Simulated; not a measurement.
# Two runs on GaN

System: GaN (2 atoms in the cell).
Method of run 1: DFT, PBEsol, PAW with the program's default frozen-core files, fully relativistic files with spin-orbit coupling; levels at fixed fractional wave vectors of a strained or displaced cell.

The structure derives from a Materials Project entry. Text and figures count atoms from 1; the logs count them from 0 in places.

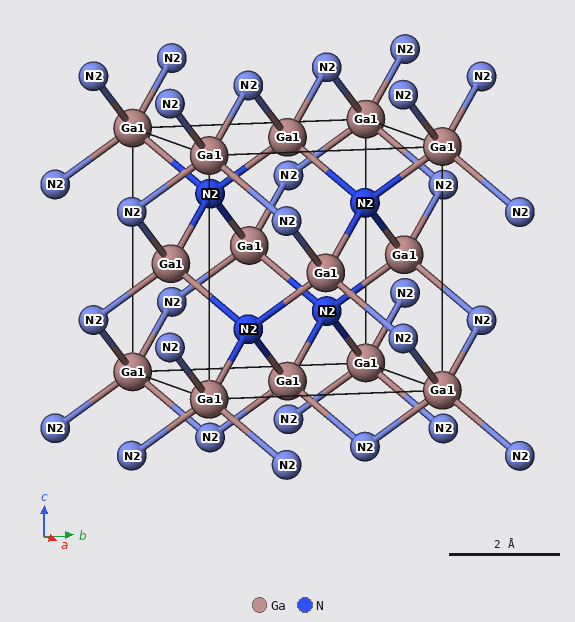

The structure (ball-and-stick view of the cell 4 times as large as that of the calculation, set on its symmetry axes, seen slightly off an axis; neighbours outside the cell are drawn fainter; atoms are numbered from 1 in the order of the input).

### Input file, run 1
```yaml
crystal:
  lattice:
    - [0.0, 2.24913366513, 2.24913366513]
    - [2.24913366513, 0.0, 2.24913366513]
    - [2.24913366513, 2.24913366513, 0.0]
  atoms:
    - { symbol: Ga, position: [0.0, 0.0, 0.0] }
    - { symbol: "N", position: [0.25, 0.25, 0.25] }
kpoints:
  mp_grid: { grid: [8, 8, 8] }
scf:
  occupations: { method: fixed }
  convergence: { dr2_threshold: 1.0e-10 }
hamiltonian:
  xc: pbesol
  pseudopotentials: { kind: paw_fr }
magnetization:
  noncollinear: true
  spin_orbit: true
output:
  forces: true
  stress: true
  eigenstates:
    kpoints:
      - [0.0, 0.0, 0.0]
      - [0.5, 0.5, 0.0]
      - [0.5, 0.0, 0.5]
      - [0.0, 0.5, 0.5]
      - [0.0, 0.5, 0.0]
      - [0.5, 0.0, 0.0]
      - [0.0, 0.0, 0.5]
      - [0.5, 0.5, 0.5]
  eigenvalues: true
```

Command:
```bash
dft run input.yaml --threads 1 --pin off --max-ram 3072MiB --backend cpu --events-out ev --progress --plain --runs-dir out
```

Hardware: 1 thread of Arm Neoverse V2, 24 GiB of memory available, shared host.

### Output, shortened to warnings, some set-up lines, iterations and results (run 1)
```
Basis set: ecut = 420 eV, 459 PW (Γ), exchange–correlation on 48×48×48 points (8 copies of the dense FFT grid, shifted against one another)
Symmetry: 24 space group operations + 24 with time reversal
k-points: 29 of 512 (time reversal used)
Initial density: superposition of atomic densities (chi_scale 0.1, normalization cell, long waves kept (reshape's long-wave potential 0.00 eV rms))
[...]
SCF iter   1: F=—  HF=-4123.467229 eV  |F-HF|=—  |Δ(HF+E_count)|=         —  Δρ=9.56e-2  dr2=1.98e0  dr2_m=0.00e0 (ungated)  ethr=3.10e-3  |M|=0.00e0 ∫|m|=0.00e0 μB  …
SCF iter   2: F=—  HF=-4122.958274 eV  |F-HF|=—  |Δ(HF+E_count)|=   5.09e-1  Δρ=4.49e-2  dr2=2.27e-1  dr2_m=0.00e0 (ungated)  ethr=3.10e-3  |M|=0.00e0 ∫|m|=0.00e0 μB  …
SCF iter   3: F=—  HF=-4122.918655 eV  |F-HF|=—  |Δ(HF+E_count)|=   3.96e-2  Δρ=2.26e-2  dr2=4.95e-2  dr2_m=0.00e0 (ungated)  ethr=1.26e-3  |M|=0.00e0 ∫|m|=0.00e0 μB  …
SCF iter   4: F=—  HF=-4122.911695 eV  |F-HF|=—  |Δ(HF+E_count)|=   6.96e-3  Δρ=3.59e-3  dr2=1.39e-3  dr2_m=0.00e0 (ungated)  ethr=2.75e-4  |M|=0.00e0 ∫|m|=0.00e0 μB  …
SCF iter   5: F=—  HF=-4122.911123 eV  |F-HF|=—  |Δ(HF+E_count)|=   5.72e-4  Δρ=6.02e-4  dr2=3.26e-5  dr2_m=0.00e0 (ungated)  ethr=7.70e-6  |M|=0.00e0 ∫|m|=0.00e0 μB  …
SCF iter   6: F=—  HF=-4122.911150 eV  |F-HF|=—  |Δ(HF+E_count)|=   2.73e-5  Δρ=5.53e-5  dr2=2.67e-7  dr2_m=0.00e0 (ungated)  ethr=1.81e-7  |M|=0.00e0 ∫|m|=0.00e0 μB  …
SCF iter   7: F=—  HF=-4122.911151 eV  |F-HF|=—  |Δ(HF+E_count)|=   9.40e-7  Δρ=5.14e-6  dr2=1.70e-9  dr2_m=0.00e0 (ungated)  ethr=1.48e-9  |M|=0.00e0 ∫|m|=0.00e0 μB  …
SCF iter   8: F=-4122.911151 eV  HF=-4122.911151 eV  |F-HF|=4.00e-11  |Δ(HF+E_count)|=  5.43e-10  Δρ=5.52e-7  dr2=5.10e-11  dr2_m=0.00e0 (ungated)  ethr=1.00e-12  |M|=0.00e0 …
SCF 1 converged in 8 iterations: F = -4122.911151 eV  dr2 = 5.10e-11
NSCF: frozen V_eff on 8 k-points
SCF converged after 8 iterations
Magnetization: |M| = 0.0000 μB,  M = (+0.0000, +0.0000, +0.0000) μB
Absolute magnetization: 0.0000 μB (∫|m|)
  site 0: m = (+0.0000, +0.0000, +0.0000) μB, |m| = 0.0000 μB  (R = 0.80 Å)
  site 1: m = (+0.0000, +0.0000, +0.0000) μB, |m| = 0.0000 μB  (R = 0.80 Å)
Free energy (F): -4122.911151 eV
Harris-Foulkes:  -4122.911151 eV  (|F-HF|=4.00e-11)
Internal energy: -4122.911151 eV  (E = F + TS)
E sigma→0 (E₀):  -4122.911151 eV
Fermi energy:    9.602491 eV
--- Per-component energies (eV) ---
  E_band       = -6.796747
  E_kinetic    = 246.687921
  E_local      = -1945.318356  (includes V_loc(G=0)·N_el)
  E_nonlocal   = 475.557087
  E_hartree    = 893.625346
  E_xc         = -127.711352
  E_vxc        = -133.882418  (∫ρ·V_xc dr)
  E_paw        = -2076.128787  (= ΣΔE_a)
  E_vpaw       = -437.091630  (= ΣTr[D̂ρ^β])
  E_aug_tail   = 0.000121  (compensation charges beyond the density's cutoff)
  E_ewald      = -1590.517135
  E_core_change = 0.894004  (= ΣΔE_core)
  E_smearing   = -0.000000  (= −TS)
  E_closure    = 0.000000  (closes the sum)
  Σ components = -4122.911151   (vs F -4122.911151, Δ=0.00e0)
--- Forces (eV/Å), atoms counted from 1 ---
  atom   1  Ga     0.00000000    -0.00000000     0.00000000
  atom   2  N     -0.00000000     0.00000000    -0.00000000
  max |Σ_I F_I| component: 1.04e-17 eV/Å
--- Stress (GPa, compression-positive) ---
       -0.055568      -0.000000      -0.000000
       -0.000000      -0.055568       0.000000
       -0.000000       0.000000      -0.055568
  P = ⅓ Tr σ = -0.0556 GPa (-0.556 kbar)
```

Run 2 used a changed input.

### The two runs side by side

| quantity | run 1 | run 2 |
| --- | --- | --- |
| outcome | converged | converged |
| free energy per atom (eV) | −2061.4556 | −2061.4547 |
| gap on the mesh (eV) | 1.70 | 1.66 |
| net moment of the cell (μB) | 0.00 | 0.00 |
| absolute moment of the cell (μB) | 0.00 | 0.00 |
| pressure (GPa) | −0.06 | −0.03 |
| largest force (eV/Å) | 0.000 | 0.205 |
| SCF iterations | 8 | 8 |
| irreducible k-points | 29 | 65 |
| plane waves at Γ | 459 | 459 |
| wall time (shared host) | 5.6 s | 11 s |

What was changed in the input?

The change (lines with − go, lines with + come):
```diff
-    - { symbol: Ga, position: [0.0, 0.0, 0.0] }
+    - { symbol: Ga, position: [-0.002223078191, -0.002223078191, -0.002223078191] }
```

With the same functional and potentials, run 2 lies 0.9 meV per atom higher. The gap on the mesh goes from 1.70 to 1.66 eV. The largest force goes from 0.000 to 0.205 eV/Å. The number of SCF iterations is the same. The irreducible k-points go from 29 to 65. On the same kind of shared host run 2 took about 1.9 times as long.

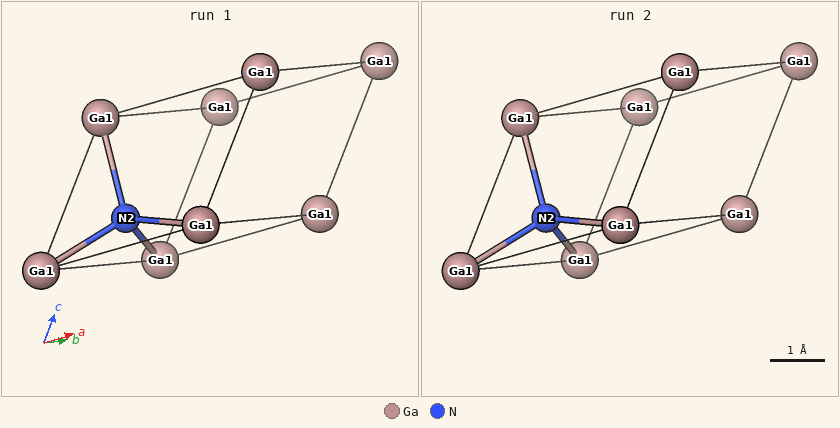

The two input geometries at one scale (ball-and-stick view of the cell of the calculation, seen at an oblique angle). The largest moves, 0.009 Å, are those of Ga1 and N2. Largest moves by element: Ga 0.009 Å, N 0.009 Å. The lattice vectors keep their values. Among the contacts that change: Ga1–N2 1.948 → 1.965 Å.

### Output, shortened to warnings, some set-up lines, iterations and results (run 2)
```
Basis set: ecut = 420 eV, 459 PW (Γ), exchange–correlation on 48×48×48 points (8 copies of the dense FFT grid, shifted against one another)
Symmetry: 6 space group operations + 6 with time reversal
k-points: 65 of 512 (time reversal used)
Initial density: superposition of atomic densities (chi_scale 0.1, normalization cell, long waves kept (reshape's long-wave potential 0.00 eV rms))
[...]
SCF iter   1: F=—  HF=-4123.465759 eV  |F-HF|=—  |Δ(HF+E_count)|=         —  Δρ=9.56e-2  dr2=1.98e0  dr2_m=0.00e0 (ungated)  ethr=3.10e-3  |M|=0.00e0 ∫|m|=0.00e0 μB  …
SCF iter   2: F=—  HF=-4122.956462 eV  |F-HF|=—  |Δ(HF+E_count)|=   5.09e-1  Δρ=4.49e-2  dr2=2.27e-1  dr2_m=0.00e0 (ungated)  ethr=3.10e-3  |M|=0.00e0 ∫|m|=0.00e0 μB  …
SCF iter   3: F=—  HF=-4122.916853 eV  |F-HF|=—  |Δ(HF+E_count)|=   3.96e-2  Δρ=2.26e-2  dr2=4.95e-2  dr2_m=0.00e0 (ungated)  ethr=1.26e-3  |M|=0.00e0 ∫|m|=0.00e0 μB  …
SCF iter   4: F=—  HF=-4122.909889 eV  |F-HF|=—  |Δ(HF+E_count)|=   6.96e-3  Δρ=3.59e-3  dr2=1.38e-3  dr2_m=0.00e0 (ungated)  ethr=2.75e-4  |M|=0.00e0 ∫|m|=0.00e0 μB  …
SCF iter   5: F=—  HF=-4122.909326 eV  |F-HF|=—  |Δ(HF+E_count)|=   5.63e-4  Δρ=6.02e-4  dr2=3.25e-5  dr2_m=0.00e0 (ungated)  ethr=7.65e-6  |M|=0.00e0 ∫|m|=0.00e0 μB  …
SCF iter   6: F=—  HF=-4122.909353 eV  |F-HF|=—  |Δ(HF+E_count)|=   2.74e-5  Δρ=5.20e-5  dr2=2.15e-7  dr2_m=0.00e0 (ungated)  ethr=1.81e-7  |M|=0.00e0 ∫|m|=0.00e0 μB  …
SCF iter   7: F=—  HF=-4122.909352 eV  |F-HF|=—  |Δ(HF+E_count)|=   6.12e-7  Δρ=5.35e-6  dr2=1.89e-9  dr2_m=0.00e0 (ungated)  ethr=1.19e-9  |M|=0.00e0 ∫|m|=0.00e0 μB  …
SCF iter   8: F=-4122.909352 eV  HF=-4122.909352 eV  |F-HF|=3.82e-11  |Δ(HF+E_count)|=  6.38e-10  Δρ=5.43e-7  dr2=4.91e-11  dr2_m=0.00e0 (ungated)  ethr=1.00e-12  |M|=0.00e0 …
SCF 1 converged in 8 iterations: F = -4122.909352 eV  dr2 = 4.91e-11
NSCF: frozen V_eff on 8 k-points
SCF converged after 8 iterations
Magnetization: |M| = 0.0000 μB,  M = (+0.0000, +0.0000, +0.0000) μB
Absolute magnetization: 0.0000 μB (∫|m|)
  site 0: m = (+0.0000, +0.0000, +0.0000) μB, |m| = 0.0000 μB  (R = 0.80 Å)
  site 1: m = (+0.0000, +0.0000, +0.0000) μB, |m| = 0.0000 μB  (R = 0.80 Å)
Free energy (F): -4122.909352 eV
Harris-Foulkes:  -4122.909352 eV  (|F-HF|=3.82e-11)
Internal energy: -4122.909352 eV  (E = F + TS)
E sigma→0 (E₀):  -4122.909352 eV
Fermi energy:    9.637539 eV
--- Per-component energies (eV) ---
  E_band       = -6.803025
  E_kinetic    = 246.691294
  E_local      = -1945.360556  (includes V_loc(G=0)·N_el)
  E_nonlocal   = 475.556441
  E_hartree    = 893.640152
  E_xc         = -127.712701
  E_vxc        = -133.883977  (∫ρ·V_xc dr)
  E_paw        = -2076.126114  (= ΣΔE_a)
  E_vpaw       = -437.086483  (= ΣTr[D̂ρ^β])
  E_aug_tail   = 0.000118  (compensation charges beyond the density's cutoff)
  E_ewald      = -1590.491990
  E_core_change = 0.894004  (= ΣΔE_core)
  E_smearing   = -0.000000  (= −TS)
  E_closure    = 0.000000  (closes the sum)
  Σ components = -4122.909352   (vs F -4122.909352, Δ=0.00e0)
--- Forces (eV/Å), atoms counted from 1 ---
  atom   1  Ga     0.11813559     0.11813559     0.11813559
  atom   2  N     -0.11813495    -0.11813495    -0.11813495
  max |Σ_I F_I| component: 6.46e-7 eV/Å
--- Stress (GPa, compression-positive) ---
       -0.025840      -0.565044      -0.565044
       -0.565044      -0.025840      -0.565044
       -0.565044      -0.565044      -0.025840
  P = ⅓ Tr σ = -0.0258 GPa (-0.258 kbar)
```
